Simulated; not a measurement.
# How phonons limit the conductivity of MoP

MoP (space group P6̄m2, No. 187), a = 3.241 Å and c = 3.194 Å. Computed with PBE: phonons by linear response on 3 × 3 × 3 wavevectors and couplings interpolated to an 18 × 18 × 12 mesh, at the computed lattice constants.

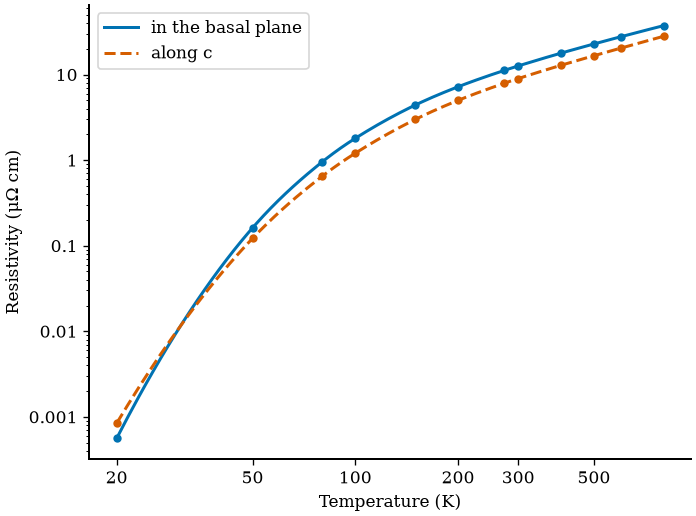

At 300 K scattering by phonons gives 12.6 μΩ cm in the basal plane and 8.97 μΩ cm along c. Above room temperature the resistivity in the basal plane rises as T to the power 1.11, almost in proportion to T. Between the two finest meshes of electron states the mean over directions at 300 K still changes by 10 %. Impurities, defects and surfaces, which add to the resistivity of a real sample, are left out.

The run (DFPT phonons and electron-phonon coupling, PBE, MoP, 2 atoms, k-mesh 9×9×9, cutoff 420 eV, q-mesh 3×3×3, dense mesh 18×18×12) took 2.8 min on 4 threads of Arm Neoverse V2, shared host.
